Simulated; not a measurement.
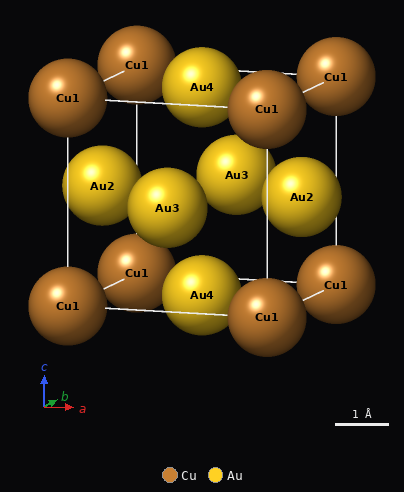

Figure 1. The structure as given in the input (spheres-only view of the cell of the calculation, seen slightly off an axis; atoms are numbered from 1 in the order of the input).

## Run report: CuAu3, single-point calculation

- system: CuAu3 (Pm-3m, 4 atoms in the cell)
- method: DFT, RPBE, plane waves, PAW, spin-orbit coupling

The structure derives from an entry of the Crystallography Open Database. Figures and captions count atoms from 1; the log counts them from 0 in places.

## The input
```yaml
crystal:
  lattice:
    - [3.9800001683, 0.0, 0.0]
    - [0.0, 3.9800001683, 0.0]
    - [0.0, 0.0, 3.9800001683]
  atoms:
    - { symbol: Cu, position: [0.0, 0.0, 0.0] }
    - { symbol: Au, position: [0.0, 0.5, 0.5] }
    - { symbol: Au, position: [0.5, 0.0, 0.5] }
    - { symbol: Au, position: [0.5, 0.5, 0.0] }
basis:
  ecutwfc: 420
  ecutrho_ratio: 4
kpoints:
  mp_grid: { grid: [6, 6, 6] }
hamiltonian:
  xc: rpbe
scf:
  occupations: { method: gaussian, width: 0.05 }
output:
  forces: true
  stress: true
magnetization:
  noncollinear: true
  spin_orbit: true
```

Run on 8 threads of Arm Neoverse V2, 24 GiB of memory available, shared host.

Launched with:
```bash
dft run input.yaml --threads 8 --pin off --max-ram 15360MiB --backend cpu --events-out ev --progress --plain --runs-dir out
```

## Log
```
Engine: dft, aarch64-unknown-linux-gnu
Pseudopotentials: kind: paw_fr
Pseudopotential: Cu, paw_fr, valence charge 19, recommended cutoff 420 eV (normal), Cu.paw#standard-fr
Pseudopotential: Au, paw_fr, valence charge 19, recommended cutoff 420 eV (normal), Au.paw#standard-fr
Functional definition: RPBE
  parameter kappa = 0.804
  parameter beta = 0.06672455060314922
  exchange = rpbe_x(kappa = kappa, mu = beta*pi^2/3)
  correlation = pbe_c(beta = beta)
non-collinear run that drives no moment, with spin-orbit: no starting moment large enough to seed its density (crystal.atoms[].spin), no starting occupations that ask for one, no magnetisation constraint and no magnetic field, so the semilocal B_xc is pinned to zero
Crystal: 4 atoms, lattice volume = 63.045 Å³
Basis set: ecut = 420 eV, 1237 PW (Γ), exchange–correlation on 54×54×54 points (8 copies of the dense FFT grid, shifted against one another)
Bands: 92, of which v1, the nominal top of the filled ones, is band 76 counted from 1 (75 counted from 0)
Symmetry: 48 space group operations + 48 with time reversal
Magnetic group: BNS 221.93 (UNI 1595), of the structure as read, at distance tolerance 4.0e-5 Å
k-points: 20 of 216
Projection manifold: j_resolved (fully-relativistic pseudo-atomic orbitals)
Non-local potential: Cu, projectors of the file, l = 0: 3, l = 1: 4, l = 2: 6, l = 3: 2
Non-local potential: Au, projectors of the file, l = 0: 3, l = 1: 4, l = 2: 4, l = 3: 2
PAW form: soft (Blöchl's): semilocal exchange-correlation on the pseudo side does not see the compensation charge
PAW frozen core: Cu, regenerated for the run's functional, and the local potential with it (the file was generated under x = pbe(κ = 0.804, μ = 0.2195149727645171), c = pbe(β = 0.06672455060314922))
PAW frozen core: Au, regenerated for the run's functional, and the local potential with it (the file was generated under x = pbe(κ = 0.804, μ = 0.2195149727645171), c = pbe(β = 0.06672455060314922))
PAW one-centre angular grid: Cu, 590 points (default); XC on 64 Gauss nodes
PAW one-centre angular grid: Au, 590 points (default); XC on 64 Gauss nodes
Initial density: superposition of atomic densities (chi_scale 0.1, normalization cell, long waves kept (reshape's long-wave potential 0.00 eV rms))
Initial wavefunctions: pseudopotential atomic-orbital guess
Functional: x = rpbe, c = pbe(β = 0.06672455060314922)
SCF iter   1: F=—  HF=-46238.039403 eV  |F-HF|=—  |Δ(HF+E_count)|=         —  Δρ=1.53e-1  dr2=1.92e1  dr2_m=0.00e0 (ungated)  ethr=3.10e-3  |M|=0.00e0 ∫|m|=0.00e0 μB  |m|>n=0.0e0 m-floor=0.0e0 τ_xc=0.0e0  β_m=0.30  ⟨swp⟩=6.0  Hψ=3822  notcnv=0  defer=58
preconditioner: auto → Resta (q_TF=auto, 2.815 Å⁻¹)  ε∞=9.2  [insulator: Δε(μ)=0.359 eV  Ē_g=10.801 eV  σ=0.050 eV  W_gap=0.53  n_scr=26 (ndim 8)  ℏωp=31.0 eV  f_vac=0.000  D(μ)=1.84/eV (n_scr^D=18)  ε∞_Penn≈9.2]
spin=Noncollinear: Resta preconditioning applied to the charge; magnetization (m_x, m_y, m_z) channels mix plain (no charge-response kernel on spin).
SCF iter   2: F=—  HF=-46234.599835 eV  |F-HF|=—  |Δ(HF+E_count)|=    3.44e0  Δρ=6.66e-2  dr2=4.86e0  dr2_m=0.00e0 (ungated)  ethr=3.10e-3  |M|=0.00e0 ∫|m|=0.00e0 μB  |m|>n=0.0e0 m-floor=0.0e0 τ_xc=0.0e0  β_m=0.39  ⟨swp⟩=2.5  Hψ=1819  notcnv=0  defer=198
SCF iter   3: F=—  HF=-46233.417368 eV  |F-HF|=—  |Δ(HF+E_count)|=    1.18e0  Δρ=2.30e-2  dr2=6.09e-1  dr2_m=0.00e0 (ungated)  ethr=3.10e-3  |M|=0.00e0 ∫|m|=0.00e0 μB  |m|>n=0.0e0 m-floor=0.0e0 τ_xc=0.0e0  β_m=0.43  ⟨swp⟩=2.1  Hψ=1451  notcnv=0  defer=184
SCF iter   4: F=—  HF=-46233.362159 eV  |F-HF|=—  |Δ(HF+E_count)|=   5.52e-2  Δρ=2.25e-2  dr2=1.59e-1  dr2_m=0.00e0 (ungated)  ethr=8.01e-4  |M|=0.00e0 ∫|m|=0.00e0 μB  |m|>n=0.0e0 m-floor=0.0e0 τ_xc=0.0e0  β_m=0.71  ⟨swp⟩=2.1  Hψ=1261  notcnv=0  defer=180
SCF iter   5: F=—  HF=-46233.396539 eV  |F-HF|=—  |Δ(HF+E_count)|=   3.44e-2  Δρ=6.63e-3  dr2=2.61e-2  dr2_m=0.00e0 (ungated)  ethr=2.09e-4  |M|=0.00e0 ∫|m|=0.00e0 μB  |m|>n=0.0e0 m-floor=0.0e0 τ_xc=0.0e0  β_m=0.70  ⟨swp⟩=2.2  Hψ=1888  notcnv=0  defer=176
SCF iter   6: F=—  HF=-46233.392455 eV  |F-HF|=—  |Δ(HF+E_count)|=   4.08e-3  Δρ=3.07e-3  dr2=4.99e-3  dr2_m=0.00e0 (ungated)  ethr=3.43e-5  |M|=0.00e0 ∫|m|=0.00e0 μB  |m|>n=0.0e0 m-floor=0.0e0 τ_xc=0.0e0  β_m=0.85  ⟨swp⟩=2.0  Hψ=1031  notcnv=0  defer=176
SCF iter   7: F=—  HF=-46233.392774 eV  |F-HF|=—  |Δ(HF+E_count)|=   3.18e-4  Δρ=1.40e-3  dr2=1.02e-3  dr2_m=0.00e0 (ungated)  ethr=6.57e-6  |M|=0.00e0 ∫|m|=0.00e0 μB  |m|>n=0.0e0 m-floor=0.0e0 τ_xc=0.0e0  β_m=0.92  ⟨swp⟩=2.0  Hψ=1083  notcnv=0  defer=176
SCF iter   8: F=—  HF=-46233.392666 eV  |F-HF|=—  |Δ(HF+E_count)|=   1.07e-4  Δρ=6.45e-4  dr2=1.99e-4  dr2_m=0.00e0 (ungated)  ethr=1.34e-6  |M|=0.00e0 ∫|m|=0.00e0 μB  |m|>n=0.0e0 m-floor=0.0e0 τ_xc=0.0e0  β_m=0.96  ⟨swp⟩=2.0  Hψ=1097  notcnv=0  defer=176
SCF iter   9: F=—  HF=-46233.392644 eV  |F-HF|=—  |Δ(HF+E_count)|=   2.25e-5  Δρ=1.89e-4  dr2=1.71e-5  dr2_m=0.00e0 (ungated)  ethr=2.62e-7  |M|=0.00e0 ∫|m|=0.00e0 μB  |m|>n=0.0e0 m-floor=0.0e0 τ_xc=0.0e0  β_m=0.98  ⟨swp⟩=1.8  Hψ=898  notcnv=0  defer=176
SCF iter  10: F=—  HF=-46233.392626 eV  |F-HF|=—  |Δ(HF+E_count)|=   1.79e-5  Δρ=2.84e-5  dr2=3.52e-7  dr2_m=0.00e0 (ungated)  ethr=2.25e-8  |M|=0.00e0 ∫|m|=0.00e0 μB  |m|>n=0.0e0 m-floor=0.0e0 τ_xc=0.0e0  β_m=0.98  ⟨swp⟩=2.0  Hψ=950  notcnv=0  defer=176
SCF iter  11: F=-46233.392626 eV  HF=-46233.392626 eV  |F-HF|=1.27e-9  |Δ(HF+E_count)|=   4.14e-8  Δρ=2.01e-6  dr2=2.13e-9  dr2_m=0.00e0 (ungated)  ethr=1.32e-10  |M|=0.00e0 ∫|m|=0.00e0 μB  |m|>n=0.0e0 m-floor=0.0e0 τ_xc=0.0e0  ⟨swp⟩=4.0  Hψ=2749  notcnv=0
SCF 1 converged in 11 iterations: F = -46233.392626 eV  dr2 = 2.13e-9
  greatest PAW one-centre occupation: 1.000 electrons in one spin orbital (limit 2), on the Cu atom at site 0 (counted from 0), in its partial waves of l = 0
```

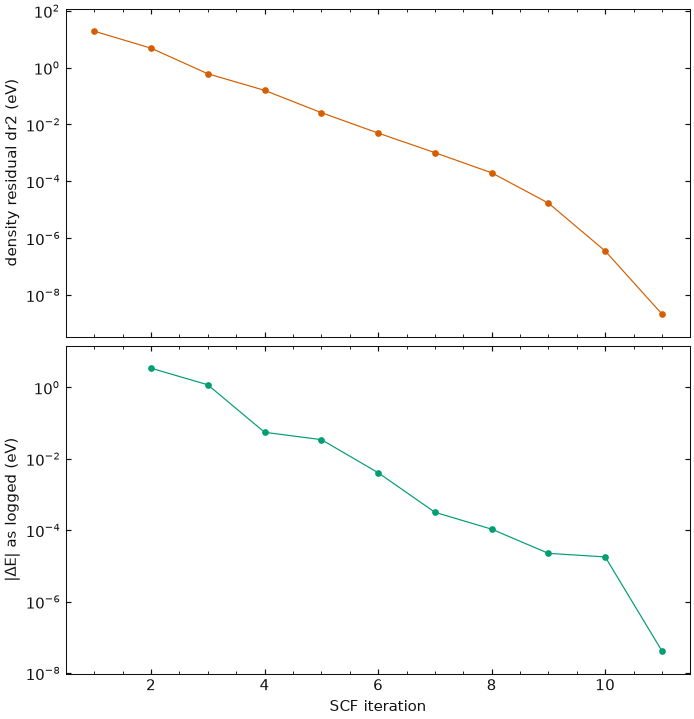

Figure 2. Convergence of the self-consistent field: density residual dr2 and size of the energy change against the SCF iteration. The residual falls at every step.

```
SCF converged after 11 iterations
Magnetization: |M| = 0.0000 μB,  M = (+0.0000, +0.0000, +0.0000) μB
Absolute magnetization: 0.0000 μB (∫|m|)
  site 0: m = (+0.0000, +0.0000, +0.0000) μB, |m| = 0.0000 μB  (R = 1.16 Å)
  site 1: m = (+0.0000, +0.0000, +0.0000) μB, |m| = 0.0000 μB  (R = 1.16 Å)
  site 2: m = (+0.0000, +0.0000, +0.0000) μB, |m| = 0.0000 μB  (R = 1.16 Å)
  site 3: m = (+0.0000, +0.0000, +0.0000) μB, |m| = 0.0000 μB  (R = 1.16 Å)
Free energy (F): -46233.392626 eV
Harris-Foulkes:  -46233.392626 eV  (|F-HF|=1.27e-9)
Internal energy: -46233.391375 eV  (E = F + TS)
E sigma→0 (E₀):  -46233.392001 eV
Entropy (-TS):   -0.001250 eV (-0.313 meV/atom)
Fermi energy:    20.158246 eV
--- Per-component energies (eV) ---
  E_band       = -971.642370
  E_kinetic    = 2115.215010
  E_local      = -9310.276170  (includes V_loc(G=0)·N_el)
  E_nonlocal   = 575.722918
  E_hartree    = 4058.941649
  E_xc         = -775.872913
  E_vxc        = -943.062619  (∫ρ·V_xc dr)
  E_paw        = -30920.380978  (= ΣΔE_a)
  E_vpaw       = -1527.134238  (= ΣTr[D̂ρ^β])
  E_aug_tail   = 0.004510  (compensation charges beyond the density's cutoff)
  E_ewald      = -11976.562421
  E_core_change = -0.182981  (= ΣΔE_core)
  E_smearing   = -0.001250  (= −TS)
  E_closure    = -0.000000  (closes the sum)
  Σ components = -46233.392626   (vs F -46233.392626, Δ=0.00e0)
--- Forces (eV/Å), atoms counted from 1 ---
  atom   1  Cu     0.00000000    -0.00000000     0.00000000
  atom   2  Au    -0.00000000    -0.00000000     0.00000000
  atom   3  Au     0.00000000    -0.00000000    -0.00000000
  atom   4  Au     0.00000000     0.00000000    -0.00000000
  max |Σ_I F_I| component: 7.26e-29 eV/Å
--- Stress (GPa, compression-positive) ---
       10.994985      -0.000000       0.000000
        0.000000      10.994985       0.000000
        0.000000       0.000000      10.994985
  P = ⅓ Tr σ = 10.9950 GPa (109.950 kbar)
```

## Results in brief

| quantity | value |
| --- | --- |
| outcome | converged |
| space group (tolerance 0.01 Å) | Pm-3m (221) |
| electrons treated | 76 |
| free energy | −46233.3926 eV |
| Fermi energy | 20.158 eV |
| net moment of the cell | 0.00 μB |
| integrated absolute moment | 0.00 μB |
| pressure | 10.99 GPa |
| largest force (length of the vector) | under 0.001 eV/Å |
| wall time | 4 s (CPU time 27 s) |
| peak memory | 0.96 GiB |

## Notes

Settings chosen away from the usual ones: hamiltonian.xc = "rpbe". The cell is under a pressure of 11.0 GPa at this level, so it is not at its equilibrium volume.
